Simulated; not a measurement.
# Band extrema and thermoelectric coefficients of SnO2 (Cassiterite), part 2 of 3

Aim: where do the bands of SnO2 (Cassiterite) have their extrema, how heavy are electrons and holes, and what Seebeck coefficient follows?

DFT PBEsol, scalar-relativistic, plane waves, PAW; PAW set soft_1.

So far, gap on the ground-state mesh (eV): step 2 (a first look on a coarse mesh) 1.18; step 3 (relaxing cell and atoms, k-mesh 6×6×8, smearing width 0.02 eV) 0.925. The relaxed cell has a = 4.769, c = 3.211 Å (conventional setting).

**4. Tighter thresholds**

The runs that follow take small differences, which need a base closer to rest than an ordinary relaxation gives.

The input, input.yaml:

```yaml
crystal:
  lattice:
    - [4.7687023454, 0.0, 0.0]
    - [0.0, 4.7687023454, 0.0]
    - [0.0, 0.0, 3.2112763929]
  atoms:
    - { symbol: Sn, position: [0.0, 0.0, 0.0] }
    - { symbol: Sn, position: [0.5, 0.5, 0.5] }
    - { symbol: O, position: [0.3062982697, 0.3062982697, 0.0] }
    - { symbol: O, position: [0.1937017303, 0.8062982697, 0.5] }
    - { symbol: O, position: [0.6937017303, 0.6937017303, 0.0] }
    - { symbol: O, position: [0.8062982697, 0.1937017303, 0.5] }
kpoints:
  mp_grid: { grid: [6, 6, 8] }
hamiltonian:
  xc: pbesol
  pseudopotentials: { kind: paw, paw: { folder: soft_1 }, xc_functional: pbe }
scf:
  occupations: { method: fixed }
output:
  forces: true
  stress: true
  eigenvalues: true
basis:
  ecutwfc: 600.0
relax:
  adjacent_minimum: "off"
  f_tol: 0.001
  max_steps: 60
  cell: { stress_tol: 0.01 }
```

Run with:

```console
> dft run input.yaml --threads 4 --pin off --max-ram 16384MiB --backend cpu --events-out ev --progress --plain --runs-dir out
```

Numbers of over 12 decimals in the logs are rounded to 6 here.

Output:

```text
[...]
Crystal: 6 atoms, lattice volume = 73.026 Å³
Basis set: ecut = 600 eV, 2441 PW (Γ), exchange–correlation on 80×80×54 points (8 copies of the dense FFT grid, shifted against one another)
Bands: 32, of which v1, the nominal top of the filled ones, is band 26 counted from 1 (25 counted from 0)
Symmetry: 16 space group operations
[...]
k-points: 50 of 288
[...]
cell:  # Å, volume = 73.0261 Å³
    - [4.7687023454, 0.0, 0.0]
    - [0.0, 4.7687023454, 0.0]
    - [0.0, 0.0, 3.2112763929]
  atoms:
    - { symbol: Sn, position: [0.0, 0.0, 0.0] }
    - { symbol: Sn, position: [0.500000, 0.500000, 0.500000] }
    - { symbol: O, position: [0.306298, 0.306298, 0.0] }
    - { symbol: O, position: [0.1937017303, 0.806298, 0.500000] }
    - { symbol: O, position: [0.693702, 0.693702, 0.0] }
    - { symbol: O, position: [0.806298, 0.1937017303, 0.500000] }
[key lines of the parts left out:]
SCF converged after 6 iterations
Free energy (F): -14143.252090 eV
Fermi energy:    9.127801 eV
P = ⅓ Tr σ = -0.0003 GPa (-0.003 kbar)
```

Elapsed: 6.3 s, on 4 threads of Arm Neoverse V1, shared host; peak memory 0.5 GiB.

Little changed from the start: no atom moved by 0.005 Å and no cell edge by 0.1 %.

This step gave:

```
pressure : -3.03e-4 GPa
```

**5. Band mesh and path**

Transport needs the bands over the whole zone. They are solved at fixed density on 10×10×16 points, with empty bands.

input.yaml, the sections that differ from step 4:

```yaml
kpoints:
  mp_grid: { grid: [6, 6, 8] }
  band_path:
    path:
      - [[0.0, 0.0, 0.0], [0.0, 0.5, 0.0], [0.5, 0.5, 0.0], [0.0, 0.0, 0.0], [0.0, 0.0, 0.5], [0.0, 0.5, 0.5], [0.5, 0.5, 0.5], [0.0, 0.0, 0.5]]
      - [[0.0, 0.5, 0.0], [0.0, 0.5, 0.5]]
      - [[0.5, 0.5, 0.0], [0.5, 0.5, 0.5]]
    npoints: 8
scf:
  occupations: { method: gaussian, width: 0.01 }
  n_extra_bands: 12
output:
  eigenvalues: true
  boltztrap: { nscf_kmesh: [10, 10, 16] }
checkpoint:
  read: start.run
  write: ck
  compress: false
  write_wavefunctions: false
  write_every: 100000
# crystal, hamiltonian, basis: as in step 4
# relax: removed
```

Output:

```text
Warning: checkpoint.read: basis.xc_grid differs: saved 2, current 1 (points along each axis for each point of the dense box; where the key is left out runs that use forces, runs that use the stress, dielectric runs by a finite field, finite-displacement phonons, runs of phonons.displacement_patterns under a GGA or a meta-GGA, phonons by method: dfpt, dielectric runs by the response, runs on support functions, runs on [...]
[...]
Crystal: 6 atoms, lattice volume = 73.026 Å³
Basis set: ecut = 600 eV, 2441 PW (Γ)
Bands: 38, of which v1, the nominal top of the filled ones, is band 26 counted from 1 (25 counted from 0)
Symmetry: 16 space group operations
[...]
k-points: 50 of 288
[...]
SCF iter   1: F=—  HF=-14143.252109 eV  |F-HF|=—  |Δ(HF+E_count)|=         —  Δρ=4.16e-7  dr2=8.84e-11  ethr=2.88e-8  ⟨swp⟩=4.1  Hψ=15632  notcnv=0
eigensolver tolerance schedule: the retry pair's looser diagonalisation over-reported the residual by 169594.18 of it (diagonalisation noise at an unbounded share of the residual, at the tolerance the schedule requests for it); recorded, not acted on — ethr = c·dr2/N_el stays at c = 1.0e-1
[...]
SCF iter   2: F=-14143.252109 eV  HF=-14143.252109 eV  |F-HF|=1.55e-10  |Δ(HF+E_count)|=   2.89e-7  Δρ=5.64e-7  dr2=1.95e-10  ethr=1.00e-12  ⟨swp⟩=5.9  Hψ=6900  notcnv=0
SCF 1 converged in 2 iterations: F = -14143.252109 eV  dr2 = 1.95e-10
[...]
NSCF: frozen V_eff on 75 k-points
[...]
SCF converged after 2 iterations
Free energy (F): -14143.252109 eV
[...]
Internal energy: -14143.252109 eV  (E = F + TS)
E sigma→0 (E₀):  -14143.252109 eV
Fermi energy:    9.590253 eV
[...]
--- Band table (eV; the first three rows and the last of 50) ---
  k-point 0: bands = [... 22 lower, 7.8683, 8.3568, 8.3568, 9.1278, 10.0527, 14.9952, 15.1884, 15.1884, ... 8 higher]
  k-point 1: bands = [... 22 lower, 7.2996, 8.3866, 8.3866, 8.9992, 11.0471, 15.3033, 15.8348, 15.8348, ... 8 higher]
  k-point 2: bands = [... 22 lower, 6.5765, 8.2860, 8.2860, 8.6347, 12.6537, 15.7506, 17.2532, 17.2532, ... 8 higher]
  k-point 49: bands = [... 22 lower, 8.1730, 8.1730, 8.3108, 8.3108, 13.6953, 13.6953, 17.7565, 17.7565, ... 8 higher]
```

The job ended after 11 s (4 threads; peak memory 0.64 GiB; 43 s of CPU time).

Electronic bands along the path, in eV, zero at the Fermi level of the run; v1 is the highest filled band, c1 the lowest empty one:

| point | v4 | v3 | v2 | v1 | c1 | c2 |
| --- | --- | --- | --- | --- | --- | --- |
| Γ | -1.72 | -1.23 | -1.23 | -0.46 | 0.46 | 5.41 |
| X | -1.68 | -1.68 | -1.09 | -1.09 | 3.68 | 3.68 |
| M | -1.80 | -1.80 | -1.35 | -1.35 | 4.08 | 4.08 |
| Γ | -1.72 | -1.23 | -1.23 | -0.46 | 0.46 | 5.41 |
| Z | -2.10 | -2.10 | -1.71 | -1.71 | 5.42 | 5.42 |
| R | -1.54 | -1.54 | -1.19 | -1.19 | 5.69 | 5.69 |
| A | -1.42 | -1.42 | -1.28 | -1.28 | 4.11 | 4.11 |
| Z | -2.10 | -2.10 | -1.71 | -1.71 | 5.42 | 5.42 |
| jump to X | -1.68 | -1.68 | -1.09 | -1.09 | 3.68 | 3.68 |
| R | -1.54 | -1.54 | -1.19 | -1.19 | 5.69 | 5.69 |
| jump to M | -1.80 | -1.80 | -1.35 | -1.35 | 4.08 | 4.08 |
| A | -1.42 | -1.42 | -1.28 | -1.28 | 4.11 | 4.11 |

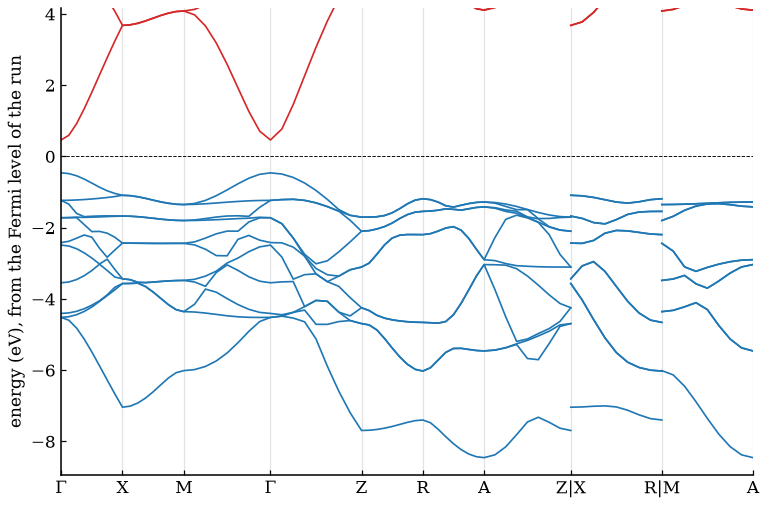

Electronic bands along the path; lines of filled and empty bands in two colours.

On this path the gap is direct, 0.92 eV, with the valence top at Γ and the conduction bottom at Γ.

**6. Curvature at the band edges**

The curvature is taken from levels at small steps around each extremum, in 13 directions and at two step lengths.

input.yaml, the sections that differ from step 5:

```yaml
kpoints:
  mp_grid: { grid: [6, 6, 8] }
output:
  eigenvalues: true
  eigenstates:
    kpoints:
      - [0.0, 0.0, 0.0]
      - [0.0060717, 0.0, 0.0]
      - [0.0, 0.0060717, 0.0]
      - [0.0, 0.0, 0.004088724]
      - [0.004293341, 0.004293341, 0.0]
      - [0.004293341, -0.004293341, 0.0]
      - [0.004293341, 0.0, 0.002891165]
      - [0.004293341, 0.0, -0.002891165]
      [... 98 more points cut here ...]
# crystal, hamiltonian, scf, basis, checkpoint: as in step 5
```

Output:

```text
[...]
Crystal: 6 atoms, lattice volume = 73.026 Å³
Basis set: ecut = 600 eV, 2441 PW (Γ)
Bands: 38, of which v1, the nominal top of the filled ones, is band 26 counted from 1 (25 counted from 0)
Symmetry: 16 space group operations
[...]
k-points: 50 of 288
[...]
SCF iter   2: F=-14143.252109 eV  HF=-14143.252109 eV  |F-HF|=1.55e-10  |Δ(HF+E_count)|=   2.89e-7  Δρ=5.64e-7  dr2=1.95e-10  ethr=1.00e-12  ⟨swp⟩=5.9  Hψ=6900  notcnv=0
SCF 1 converged in 2 iterations: F = -14143.252109 eV  dr2 = 1.95e-10
[...]
SCF converged after 2 iterations
Free energy (F): -14143.252109 eV
[...]
Internal energy: -14143.252109 eV  (E = F + TS)
E sigma→0 (E₀):  -14143.252109 eV
Fermi energy:    9.590253 eV
[...]
--- Band table (eV; the first three rows and the last of 50) ---
  k-point 0: bands = [... 22 lower, 7.8683, 8.3568, 8.3568, 9.1278, 10.0527, 14.9952, 15.1884, 15.1884, ... 8 higher]
  k-point 1: bands = [... 22 lower, 7.2996, 8.3866, 8.3866, 8.9992, 11.0471, 15.3033, 15.8348, 15.8348, ... 8 higher]
  k-point 2: bands = [... 22 lower, 6.5765, 8.2860, 8.2860, 8.6347, 12.6537, 15.7506, 17.2532, 17.2532, ... 8 higher]
  k-point 49: bands = [... 22 lower, 8.1730, 8.1730, 8.3108, 8.3108, 13.6953, 13.6953, 17.7565, 17.7565, ... 8 higher]
```

It took 7.2 s on 4 threads; peak memory 0.5 GiB; 28 s of CPU time.

Numbers from this step:

| Property | Result |
| --- | --- |
| gap | 0.9249 eV |
| least direct gap at the extrema | 0.9249 eV |

Principal masses from central differences at 0.008 and 0.03 1/Å; none where several bands meet, where no mass tensor could be fitted or where the gap at the point is too small for a parabola. Band extrema:

| band | point | k1 | k2 | k3 | valleys in the zone | degeneracy | E - E_VBM (eV) | direct gap there (eV) | m1 (m_e) | m2 (m_e) | m3 (m_e) | DOS mass of one valley (m_e) | conductivity mass (m_e) | non-parabolicity (1/eV) |
| --- | --- | --- | --- | --- | --- | --- | --- | --- | --- | --- | --- | --- | --- | --- |
| conduction | Γ | 0 | 0 | 0 | 1 | 1 | 0.9249 | 0.9249 | 0.168 | 0.186 | 0.186 | 0.18 | 0.18 | - |
| valence | Γ | 0 | 0 | 0 | 1 | 1 | 0 | 0.9249 | 1.26 | 1.26 | 1.75 | 1.41 | 1.39 | - |

Cartesian directions of the cell. Directional masses, by row:

| band | point | branch from the edge | offset from the edge (eV) | m along 100 (m_e) | m along 010 (m_e) | m along 001 (m_e) | m along 110 (m_e) | m along 101 (m_e) | m along 011 (m_e) | m along 111 (m_e) |
| --- | --- | --- | --- | --- | --- | --- | --- | --- | --- | --- |
| conduction | Γ | 1 | 0 | 0.186 | 0.186 | 0.168 | 0.186 | 0.177 | 0.177 | 0.18 |
| valence | Γ | 1 | 0 | 1.26 | 1.26 | 1.75 | 1.26 | 1.47 | 1.47 | 1.39 |

The band alignment (eV, zero at the valence-band maximum):

|  | energy (eV) |
| --- | --- |
| conduction Γ | 0.93 |
| valence Γ | 0.00 |

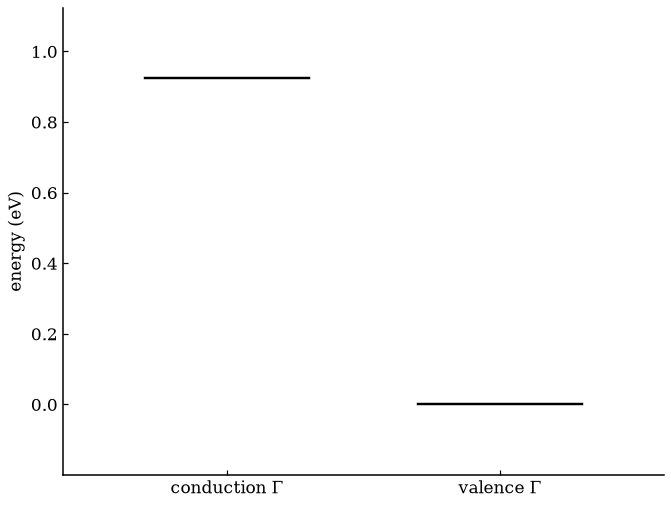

Band alignment.

The refined gap is 0.925 eV, within a few meV of the value on the ground-state mesh.

[end of part 2 of 3]

[Launcher and loader lines and one remark on files are left out of these logs.]

[Logs are printed without paths, hosts, clocks, repeated set-up lines and the standing remarks that a program may print on its own settings, such as how far it seeks lower states.]

[Hosts, paths, dates, database ids (printed as entryN), source tags and the programs' standing remarks are cut or masked in the printed files.]
